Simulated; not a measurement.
# MnMoO4: a series of runs

Runs on MnMoO4, each read by itself: gap and moments.

Program: an electronic-structure code. Level of theory: DFT, PAW plane waves, r2scan. These are calculated values, not measurements.

### Step 1. The system as given

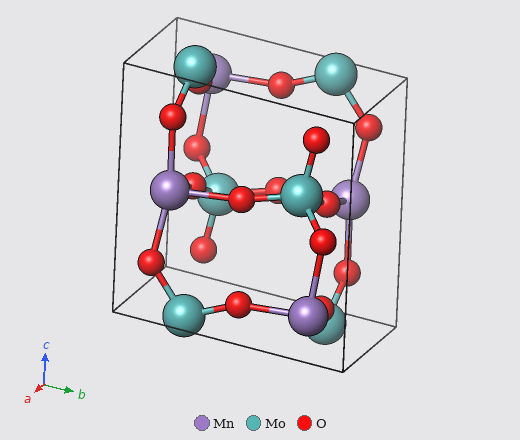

The starting structure, seen slightly off an axis (manganese light purple, molybdenum teal, oxygen red). Atoms on the faces are drawn again on the opposite ones.

Structure file:

```xyz
24
Lattice="5.2345 -4.7580 0.0000 5.2345 4.7580 0.0000 -2.0024 0.0000 6.8566" Properties=species:S:1:pos:R:3 pbc="T T T"
Mn    4.2333   -3.0167    3.4283
Mn    4.2333    3.0167    3.4283
Mn    8.0485    0.0000    0.9510
Mn    0.4181    0.0000    5.9056
Mo    2.0229    0.0000    2.7768
Mo    6.4437    0.0000    4.0797
Mo    5.2345   -2.3638    0.0000
Mo    5.2345    2.3638    0.0000
O     2.8752    1.4312    3.2212
O     5.5914    1.4312    3.6354
O     5.5914   -1.4312    3.6354
O     2.8752   -1.4312    3.2212
O     4.4177    3.2878    1.3055
O     4.0489    3.2878    5.5511
O     4.0489   -3.2878    5.5511
O     4.4177   -3.2878    1.3055
O     6.4508   -1.3817    0.7426
O     2.0157   -1.3817    6.1140
O     2.0157    1.3817    6.1140
O     6.4508    1.3817    0.7426
O     1.8170    0.0000    1.0518
O     6.6496    0.0000    5.8048
O     8.0616    0.0000    3.1780
O     0.4050    0.0000    3.6786
```

### Step 2. A run

File input.yaml:

```yaml
crystal:
  lattice:
    - [5.2345, -4.758, 0.0]
    - [5.2345, 4.758, 0.0]
    - [-2.00240902, 0.0, 6.85658859]
  atoms:
    - { symbol: Mn, position: [0.81701, 0.18299, 0.5], spin: 4.5 }
    - { symbol: Mn, position: [0.18299, 0.81701, 0.5], spin: 4.5 }
    - { symbol: Mn, position: [0.79532, 0.79532, 0.1387], spin: 4.5 }
    - { symbol: Mn, position: [0.20468, 0.20468, 0.8613], spin: 4.5 }
    - { symbol: Mo, position: [0.27069, 0.27069, 0.40499] }
    - { symbol: Mo, position: [0.72931, 0.72931, 0.59501] }
    - { symbol: Mo, position: [0.7484, 0.2516, 0.0] }
    - { symbol: Mo, position: [0.2516, 0.7484, 0.0] }
    - { symbol: O, position: [0.2141, 0.5149, 0.4698] }
    - { symbol: O, position: [0.4851, 0.7859, 0.5302] }
    - { symbol: O, position: [0.7859, 0.4851, 0.5302] }
    - { symbol: O, position: [0.5149, 0.2141, 0.4698] }
    - { symbol: O, position: [0.1129, 0.8039, 0.1904] }
    - { symbol: O, position: [0.1961, 0.8871, 0.8096] }
    - { symbol: O, position: [0.8871, 0.1961, 0.8096] }
    - { symbol: O, position: [0.8039, 0.1129, 0.1904] }
    - { symbol: O, position: [0.7821, 0.4917, 0.1083] }
    - { symbol: O, position: [0.5083, 0.2179, 0.8917] }
    - { symbol: O, position: [0.2179, 0.5083, 0.8917] }
    - { symbol: O, position: [0.4917, 0.7821, 0.1083] }
    - { symbol: O, position: [0.2029, 0.2029, 0.1534] }
    - { symbol: O, position: [0.7971, 0.7971, 0.8466] }
    - { symbol: O, position: [0.8587, 0.8587, 0.4635] }
    - { symbol: O, position: [0.1413, 0.1413, 0.5365] }
  symmetry: { tolerance: 0.0003 }
hamiltonian:
  xc: r2scan
  pseudopotentials: { kind: paw, paw: { folder: soft_1 } }
basis:
  ecutwfc: 500
magnetization:
  spin_polarized: true
scf:
  occupations: { method: fermi_dirac, width: 0.05 }
kpoints:
  mp_grid: { grid: [3, 3, 3], shift: [0, 0, 0] }
output:
  forces: true
  stress: true
  eigenvalues: true
  write_density: true
  write_potential: true
  elf: true
  volumetric_format: npy
```

Command:

```
> dft run input.yaml --threads 6 --pin off --max-ram 14336MiB --backend cpu --events-out ev --progress --plain --runs-dir out
```

What it wrote:

```text
Warning: RAYON_NUM_THREADS=6 ignored (pool sized by the plan → 6); use --threads N
Engine: dft, x86_64-unknown-linux-gnu
Pseudopotentials: kind: paw
Pseudopotential: Mn, paw, valence charge 15, recommended cutoff 500 eV (meta_gga), <dir>
Pseudopotential: Mo, paw, valence charge 14, recommended cutoff 500 eV (meta_gga), <dir>
Pseudopotential: O, paw, valence charge 6, recommended cutoff 500 eV (meta_gga), <dir>
Functional definition: r2SCAN
  parameter k0 = 0.174
  parameter k1 = 0.065
  parameter a1 = 4.9479
  exchange = r2scan_x(k0 = k0, k1 = k1, a1 = a1)
  correlation = r2scan_c
Crystal: 24 atoms, lattice volume = 341.537 Å³
Basis set: ecut = 500 eV, 8653 PW (Γ), exchange–correlation on 216×216×216 points (64 copies of the dense FFT grid, shifted against one another)
Bands: 139, of which v1, the nominal top of the filled ones, is band 106 counted from 1 (105 counted from 0)
Symmetry: 4 space group operations
Space group: C2/m (ITA 12), of the structure as read, at distance tolerance 2.1e-3 Å
Magnetic group: BNS 12.58 (UNI 65), of the structure as read, at distance tolerance 2.1e-3 Å
k-points: 10 of 27
Non-local potential: Mn, projectors of the file, l = 0: 3, l = 1: 2, l = 2: 3, l = 3: 1
Non-local potential: Mo, projectors of the file, l = 0: 3, l = 1: 2, l = 2: 2, l = 3: 1
Non-local potential: O, projectors of the file, l = 0: 2, l = 1: 2, l = 2: 1
PAW form: soft (Blöchl's): semilocal exchange-correlation on the pseudo side does not see the compensation charge
PAW frozen core: Mn, regenerated for the run's functional (the file was generated under x = pbe(κ = 0.804, μ = 0.2195149727645171), c = pbe(β = 0.06672455060314922))
PAW frozen core: Mo, regenerated for the run's functional (the file was generated under x = pbe(κ = 0.804, μ = 0.2195149727645171), c = pbe(β = 0.06672455060314922))
PAW frozen core: O, regenerated for the run's functional (the file was generated under x = pbe(κ = 0.804, μ = 0.2195149727645171), c = pbe(β = 0.06672455060314922))
PAW one-centre angular grid: Mn, 590 points (default); XC on 160 Gauss nodes
PAW one-centre angular grid: Mo, 590 points (default); XC on 160 Gauss nodes
PAW one-centre angular grid: O, 302 points (default); XC on 160 Gauss nodes
Initial density: superposition of atomic densities (chi_scale 0.1, normalization cell, long waves kept (reshape's long-wave potential 0.30 eV rms))
Starting moments: Σ|m| = 18 μB on 4 of 24 sites
Initial wavefunctions: pseudopotential atomic-orbital guess
Functional: x = r2scan, c = r2scan; τ floored in thin density (d = 2e-4 eV/Å³)
SCF iter   1: F=—  HF=-44617.312465 eV  |F-HF|=—  |Δ(HF+E_count)|=         —  Δρ=1.04e-1 (↑1.04e-1 ↓6.09e-2)  dr2=1.30e2  dr2_τ=1.19e0  dr2_m=2.52e0  M=20.000 μB ∫|m|=20.000 μB  β_m=1.00  ethr=3.10e-3  ⟨swp⟩=5.5  Hψ=9391  notcnv=0  defer=154
Mixer restart at iter 1: flushing history
preconditioner: auto → Resta (q_TF=auto, 2.520 Å⁻¹)  ε∞=5.2  [insulator: Δε(μ)=1.171 eV  Ē_g=11.981 eV  σ=0.050 eV  W_gap=1.00  n_scr=92 (ndim 8)  ℏωp=24.4 eV  f_vac=0.061  D(μ)=0.00/eV (n_scr^D=0)  ε∞_Penn≈5.2]
spin=Collinear: Resta preconditioning applied to the charge; magnetization (m = ρ↑ − ρ↓) channel mixes plain (no charge-response kernel on spin).
SCF iter   2: F=—  HF=-44596.731417 eV  |F-HF|=—  |Δ(HF+E_count)|=    2.06e1  Δρ=3.84e-2 (↑3.81e-2 ↓3.84e-2)  dr2=3.16e1  dr2_τ=4.03e-1  dr2_m=1.89e-2  M=20.000 μB ∫|m|=20.032 μB  β_m=1.00  ethr=3.10e-3  ⟨swp⟩=3.0  Hψ=5816  notcnv=0  defer=372  κ⁻¹=1.0e0(r=1)
SCF iter   3: F=—  HF=-44593.559969 eV  |F-HF|=—  |Δ(HF+E_count)|=    3.17e0  Δρ=1.84e-2 (↑1.84e-2 ↓1.75e-2)  dr2=3.40e0  dr2_τ=5.22e-2  dr2_m=1.02e-1  M=20.000 μB ∫|m|=20.052 μB  β_m=1.00  ethr=3.10e-3  ⟨swp⟩=3.6  Hψ=5865  notcnv=0  defer=379  κ⁻¹=4.0e-2(r=2)
SCF iter   4: F=—  HF=-44593.340011 eV  |F-HF|=—  |Δ(HF+E_count)|=   2.20e-1  Δρ=9.98e-3 (↑9.98e-3 ↓9.70e-3)  dr2=1.38e0  dr2_τ=1.44e-2  dr2_m=1.39e-2  M=20.000 μB ∫|m|=20.038 μB  β_m=1.00  ethr=1.60e-3  ⟨swp⟩=2.4  Hψ=3546  notcnv=0  defer=367  κ⁻¹=1.1e-2(r=3)
SCF iter   5: F=—  HF=-44593.219023 eV  |F-HF|=—  |Δ(HF+E_count)|=   1.21e-1  Δρ=6.16e-3 (↑6.16e-3 ↓5.51e-3)  dr2=3.94e-1  dr2_τ=6.75e-3  dr2_m=2.38e-3  M=20.000 μB ∫|m|=20.031 μB  β_m=1.00  ethr=6.51e-4  ⟨swp⟩=3.5  Hψ=3601  notcnv=0  defer=367  κ⁻¹=1.6e-3(r=4)
SCF iter   6: F=—  HF=-44593.366536 eV  |F-HF|=—  |Δ(HF+E_count)|=   1.48e-1  Δρ=2.90e-3 (↑2.32e-3 ↓2.90e-3)  dr2=9.20e-2  dr2_τ=1.35e-3  dr2_m=4.25e-3  M=20.000 μB ∫|m|=20.027 μB  β_m=1.00  ethr=1.86e-4  ⟨swp⟩=2.2  Hψ=5272  notcnv=0  defer=366  κ⁻¹=4.6e-4(r=5)
SCF iter   7: F=—  HF=-44593.373422 eV  |F-HF|=—  |Δ(HF+E_count)|=         —  Δρ=1.41e-3 (↑1.41e-3 ↓1.26e-3)  dr2=2.51e-2  dr2_τ=3.10e-4  dr2_m=1.58e-4  M=20.000 μB ∫|m|=20.029 μB  β_m=1.00  ethr=4.34e-5  ⟨swp⟩=2.6  Hψ=4497  notcnv=0  defer=366
Mixer restart at iter 7: flushing history
SCF iter   8: F=—  HF=-44593.370976 eV  |F-HF|=—  |Δ(HF+E_count)|=   2.45e-3  Δρ=1.10e-3 (↑1.10e-3 ↓1.03e-3)  dr2=1.70e-2  dr2_τ=1.55e-4  dr2_m=2.09e-5  M=20.000 μB ∫|m|=20.030 μB  β_m=1.00  ethr=1.19e-5  ⟨swp⟩=1.8  Hψ=3079  notcnv=0  defer=367  κ⁻¹=1.0e0(r=1)
SCF iter   9: F=—  HF=-44593.370558 eV  |F-HF|=—  |Δ(HF+E_count)|=   4.17e-4  Δρ=5.09e-4 (↑3.70e-4 ↓5.09e-4)  dr2=3.22e-3  dr2_τ=5.45e-5  dr2_m=9.43e-5  M=20.000 μB ∫|m|=20.031 μB  β_m=1.00  ethr=8.04e-6  ⟨swp⟩=2.0  Hψ=3240  notcnv=0  defer=366  κ⁻¹=9.1e-2(r=2)
SCF iter  10: F=—  HF=-44593.371727 eV  |F-HF|=—  |Δ(HF+E_count)|=   1.17e-3  Δρ=2.68e-4 (↑2.68e-4 ↓2.12e-4)  dr2=1.08e-3  dr2_τ=6.75e-6  dr2_m=1.37e-5  M=20.000 μB ∫|m|=20.030 μB  β_m=1.00  ethr=1.52e-6  ⟨swp⟩=2.2  Hψ=4838  notcnv=0  defer=366  κ⁻¹=1.3e-2(r=3)
SCF iter  11: F=—  HF=-44593.372116 eV  |F-HF|=—  |Δ(HF+E_count)|=   3.89e-4  Δρ=1.82e-4 (↑1.82e-4 ↓1.67e-4)  dr2=6.93e-4  dr2_τ=3.36e-6  dr2_m=1.08e-6  M=20.000 μB ∫|m|=20.030 μB  β_m=1.00  ethr=5.10e-7  ⟨swp⟩=1.0  Hψ=2780  notcnv=0  defer=366  κ⁻¹=4.3e-3(r=4)
SCF iter  12: F=—  HF=-44593.372409 eV  |F-HF|=—  |Δ(HF+E_count)|=   2.93e-4  Δρ=7.96e-5 (↑7.96e-5 ↓6.59e-5)  dr2=6.72e-5  dr2_τ=7.72e-7  dr2_m=2.89e-6  M=20.000 μB ∫|m|=20.030 μB  β_m=1.00  ethr=3.27e-7  ⟨swp⟩=2.0  Hψ=4839  notcnv=0  defer=366  κ⁻¹=5.9e-4(r=5)
SCF iter  13: F=—  HF=-44593.372471 eV  |F-HF|=—  |Δ(HF+E_count)|=   6.21e-5  Δρ=5.18e-5 (↑4.59e-5 ↓5.18e-5)  dr2=1.78e-5  dr2_τ=3.89e-7  dr2_m=4.90e-8  M=20.000 μB ∫|m|=20.030 μB  β_m=1.00  ethr=3.17e-8  ⟨swp⟩=2.4  Hψ=3926  notcnv=0  defer=366  κ⁻¹=1.4e-4(r=6)
SCF iter  14: F=—  HF=-44593.372508 eV  |F-HF|=—  |Δ(HF+E_count)|=   3.72e-5  Δρ=1.70e-5 (↑1.70e-5 ↓1.59e-5)  dr2=2.42e-6  dr2_τ=4.91e-8  dr2_m=2.14e-8  M=20.000 μB ∫|m|=20.030 μB  β_m=1.00  ethr=8.39e-9  ⟨swp⟩=2.0  Hψ=4900  notcnv=0  defer=366  κ⁻¹=3.7e-5(r=7)
SCF iter  15: F=—  HF=-44593.372512 eV  |F-HF|=—  |Δ(HF+E_count)|=   3.79e-6  Δρ=8.18e-6 (↑8.18e-6 ↓7.86e-6)  dr2=1.06e-6  dr2_τ=9.55e-9  dr2_m=1.55e-9  M=20.000 μB ∫|m|=20.030 μB  β_m=1.00  ethr=1.14e-9  ⟨swp⟩=2.4  Hψ=4501  notcnv=0  defer=366  κ⁻¹=1.6e-5(r=8)
SCF iter  16: F=—  HF=-44593.372513 eV  |F-HF|=—  |Δ(HF+E_count)|=   8.21e-7  Δρ=3.46e-6 (↑3.46e-6 ↓3.37e-6)  dr2=2.61e-7  dr2_τ=2.40e-9  dr2_m=9.89e-9  M=20.000 μB ∫|m|=20.030 μB  β_m=1.00  ethr=5.01e-10  ⟨swp⟩=2.1  Hψ=3917  notcnv=0  defer=366  κ⁻¹=5.0e-6(r=8)
SCF iter  17: F=-44593.372513 eV  HF=-44593.372513 eV  |F-HF|=6.94e-8  |Δ(HF+E_count)|=   3.09e-8  Δρ=2.96e-6 (↑2.96e-6 ↓2.70e-6)  dr2=6.31e-8  dr2_τ=9.35e-10  dr2_m=3.16e-10  M=20.000 μB ∫|m|=20.030 μB  ethr=4.72e-11  ⟨swp⟩=12.7  Hψ=19220  notcnv=0
SCF 1 converged in 17 iterations: F = -44593.372513 eV  dr2 = 6.31e-8
WARN: an SCF from antiferromagnetic starting moments (-4.57, 4.57, -4.56, 4.56, 0.00, 0.00, 0.00, 0.00, 0.00, 0.00, 0.00, 0.00, 0.00, 0.00, 0.00, 0.00, 0.00, 0.00, 0.00, 0.00, 0.00, 0.00, 0.00, 0.00 Bohr magnetons, atom by atom) was not made, by what the run has read of turns of its moments that order reads lower: the deck asks for what bars it, or types moments that do (magnetization.spin_polarized, in the input reference, names some of the keys), or the run goes by scf.lower_state_search: light, the default, which as a rule tries one only behind a close that has lost an order of both signs, or on which an open d or half-filled 4f shell of a PAW file has lost a moment that was set nearer to Hund's than to what is left; or, under a Hubbard U, one that names an f shell that the input leaves bare beside given moments, or a larger moment for a shell of low spin that is given one. standard, with a start from the atoms, tries one behind each close (in a relaxation, ahead of its steps or at their end). To set out from that order, type those moments (crystal.atoms[].spin; where shells were raised to Hund's moment, beside crystal.symmetry.detect: false) under scf.lower_state_search: light. The bands of the close that named these starting moments, or of the one ahead of a search that led to it (under cold or Methfessel-Paxton smearing those of the Gaussian ahead of it) read a cost of -37.91 meV for the turn to them, carried on from a small turn (-37.91 by the pairs of d shells alone)
this state was not tested for a lower state beside it, because the mixer in use, unlike msr1, does not test its closes by its own steps (another_mixer; see scf.mixing.algorithm and scf.lower_state_search)
SCF converged after 17 iterations
Magnetization: 20.0000 μB (116.0000 up, 96.0000 down)
Absolute magnetization: 20.0313 μB (∫|ρ↑−ρ↓|, with the PAW one-centre terms)
Spin contamination: 0.0269 ħ² per cell (⟨S²⟩ above its minimum at these occupations)
Per-site moments (μB) at R_I (Å): [(4.126950913642772, 0.8653593115458824), (4.126950913642772, 0.8653593115458824), (4.121066214450337, 0.8628554191982487), (4.121066214450339, 0.8628554191982485), (0.07086235524832367, 0.7111614884785595), (0.07086235524832397, 0.7111614884785598), (0.07933773703777847, 0.7139144370930439), (0.0793377370377785, 0.7139144370930439), (0.027396386991582287, 0.7111614884785595), (0.0273963869915828, 0.7111614884785598), (0.02739638699158341, 0.7111614884785598), (0.027396386991582238, 0.7111614884785595), (0.036124871590578894, 0.7408033951511366), (0.036124871590578304, 0.7408033951511372), (0.03612487159057824, 0.7408033951511372), (0.03612487159057933, 0.7408033951511366), (0.02775188138333116, 0.7139144370930447), (0.027751881383332278, 0.7139144370930439), (0.02775188138333219, 0.7139144370930439), (0.02775188138333159, 0.7139144370930447), (0.028183913798806377, 0.7166340009333465), (0.028183913798805776, 0.7166340009333463), (0.051397372283372794, 0.7640440226923179), (0.051397372283371, 0.7640440226923177)]
Free energy (F): -44593.372513 eV
Harris-Foulkes:  -44593.372513 eV  (|F-HF|=6.94e-8)
Internal energy: -44593.372513 eV  (E = F + TS)
E sigma→0 (E₀):  -44593.372513 eV
Fermi energy:    7.977941 eV
--- Per-component energies (eV) ---
  E_band       = -2852.060729
  E_kinetic    = 5634.496156
  E_local      = -24272.313582  (includes V_loc(G=0)·N_el)
  E_nonlocal   = 3297.893132
  E_hartree    = 9172.626309
  E_xc         = -2215.933270
  E_vxc        = -3208.762810  (∫ρ·V_xc dr)
  E_paw        = -20925.394305  (= ΣΔE_a)
  E_vpaw       = -2866.261333  (= ΣTr[D̂ρ^β])
  E_aug_tail   = 0.004693  (compensation charges beyond the density's cutoff)
  E_vtau       = 217.645413  (kinetic-family band-sum trace: ∫τ·v_τ [+ j·A + Jᵃ·Aᵃ] dr)
  E_ewald      = -15282.223613
  E_core_change = -2.528032  (= ΣΔE_core)
  E_smearing   = -0.000000  (= −TS)
  E_closure    = 0.000000  (closes the sum)
  Σ components = -44593.372513   (vs F -44593.372513, Δ=0.00e0)
--- Forces (eV/Å), atoms counted from 1 ---
  atom   1  Mn     0.00000000     0.06948562     0.00000000
  atom   2  Mn     0.00000000    -0.06948562    -0.00000000
  atom   3  Mn    -0.06553925     0.00000000    -0.02623876
  atom   4  Mn     0.06553925    -0.00000000     0.02623876
  atom   5  Mo    -0.80258760    -0.00000000     0.53996761
  atom   6  Mo     0.80258760     0.00000000    -0.53996761
  atom   7  Mo     0.00000000    -0.22051858     0.00000000
  atom   8  Mo     0.00000000     0.22051858    -0.00000000
  atom   9  O      0.48994982     0.82881681     0.22314184
  atom  10  O     -0.48994982     0.82881681    -0.22314184
  atom  11  O     -0.48994982    -0.82881681    -0.22314184
  atom  12  O      0.48994982    -0.82881681     0.22314184
  atom  13  O     -0.29591190     0.32107366     0.34409582
  atom  14  O      0.29591190     0.32107366    -0.34409582
  atom  15  O      0.29591190    -0.32107366    -0.34409582
  atom  16  O     -0.29591190    -0.32107366     0.34409582
  atom  17  O      0.58309355     0.41723295     0.25446721
  atom  18  O     -0.58309355     0.41723295    -0.25446721
  atom  19  O     -0.58309355    -0.41723295    -0.25446721
  atom  20  O      0.58309355    -0.41723295     0.25446721
  atom  21  O     -0.10925559     0.00000000    -1.07233372
  atom  22  O      0.10925559    -0.00000000     1.07233372
  atom  23  O      0.01224766     0.00000000    -0.04917521
  atom  24  O     -0.01224766    -0.00000000     0.04917521
  max |Σ_I F_I| component: 2.15e-16 eV/Å
--- Stress (GPa, compression-positive) ---
        1.668652      -0.000000       0.582888
       -0.000000       2.414617      -0.000000
        0.582893      -0.000000       2.319789
  P = ⅓ Tr σ = 2.1344 GPa (21.344 kbar)
--- Band table (eV; the first three rows and the last of 20) ---
  k-point 0 ↑: bands = ["-77.2197", "-77.2195", "-77.1739", "-77.1739", "-57.6570", "-57.6570", "-57.6006", "-57.6006", "-44.7599", "-44.7592", "-44.7129", "-44.7123", "-44.7066", "-44.7015", "-44.6917", "-44.6916", "-44.6897", "-44.6893", "-44.6535", "-44.6533", "-31.3824", "-31.3816", "-31.3352", "-31.3349", "-31.3044", "-31.3041", "-31.1686", "-31.1670", "-31.1351", "-31.1346", "-31.1337", "-31.1337", "-13.1568", "-12.7583", "-12.6079", "-12.5922", "-12.4406", "-12.3318", "-12.2834", "-12.2534", "-12.2168", "-12.1329", "-12.1222", "-12.1195", "-12.0810", "-12.0493", "-12.0214", "-11.8707", "-0.0081", "0.1286", "0.1669", "0.2474", "0.3354", "0.5684", "0.6178", "0.6420", "0.6903", "0.7125", "0.7339", "0.8193", "0.8842", "0.8862", "0.9566", "1.1453", "1.3541", "1.4025", "1.4442", "1.4501", "1.6362", "1.7194", "1.7583", "1.9229", "2.1934", "2.2081", "2.3207", "2.4130", "2.4845", "2.6286", "2.6770", "2.9737", "3.1131", "3.2857", "3.3193", "3.3803", "3.3941", "3.4179", "3.5580", "3.6676", "3.7226", "3.7583", "3.9352", "3.9478", "4.1114", "4.1373", "4.3838", "4.6567", "4.9169", "4.9198", "5.0831", "5.3574", "5.3841", "5.4026", "5.4165", "5.5028", "5.5180", "5.5445", "5.5631", "5.7416", "6.4872", "6.5269", "6.5494", "6.6981", "6.7197", "6.7307", "6.7317", "6.9411", "9.2886", "9.6049", "9.7377", "9.8143", "9.8219", "9.8266", "9.8528", "10.0789", "10.6331", "10.7390", "11.0075", "11.1031", "11.3913", "11.4018", "11.6120", "11.6836", "11.7551", "11.9206", "11.9876", "12.1985", "12.3639", "14.2775", "14.3525"]
[... 3 lines left out ...]
```

Caution: the run may have ended on a state that is not the lowest.

Wall time 35 s (6 threads of Intel Xeon Platinum 8488C (Sapphire Rapids), shared host); peak memory 3.2 GiB.

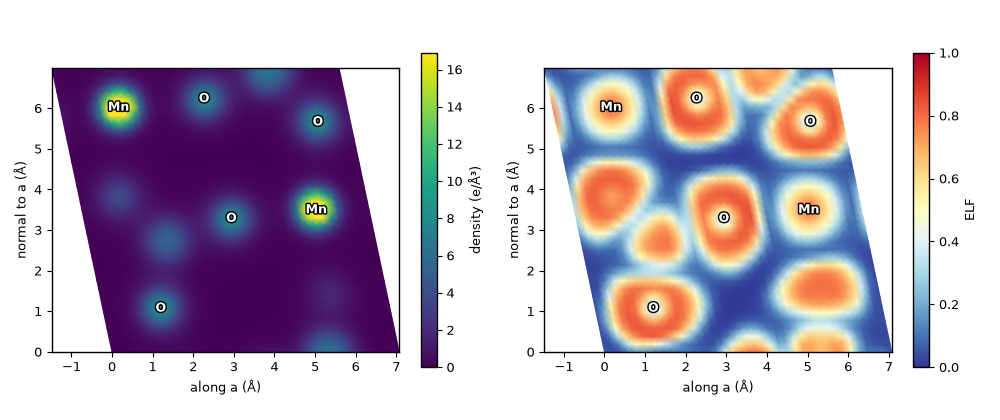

Density (left) and ELF (right) in a lattice plane of the grid's cell (edges 7.07 and 7.14 Å, at 0.203 of the third edge), which holds Mn and O. Only atoms in the plane are labelled; the density scale stops at 16.90 e/Å³. Both are smooth fields of the valence electrons: close to the nuclei they are not physical.

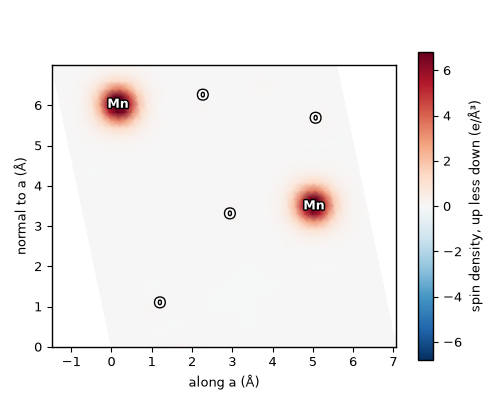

Spin density in a lattice plane of the grid's cell (edges 7.07 and 7.14 Å, at 0.203 of the third edge), which holds Mn and O.

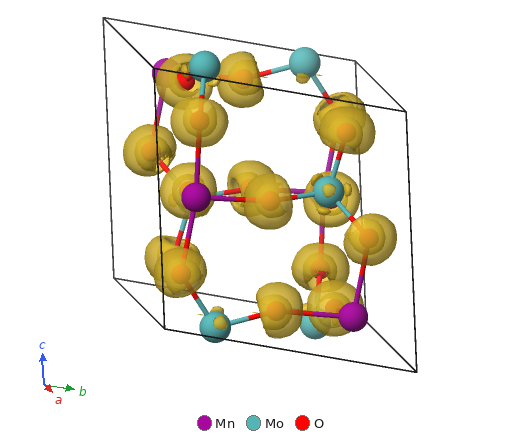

Surface of ELF = 0.79, drawn in one cell.

Maxima of ELF outside the ion cores: 0.85 in the shell around O, 0.6 Å from O; 0.85 on the O–Mn line, 0.7 Å from O; 0.84 beside O, off the lines to its neighbours, 0.6 Å from O.

(Continued in part 2 of 2.)
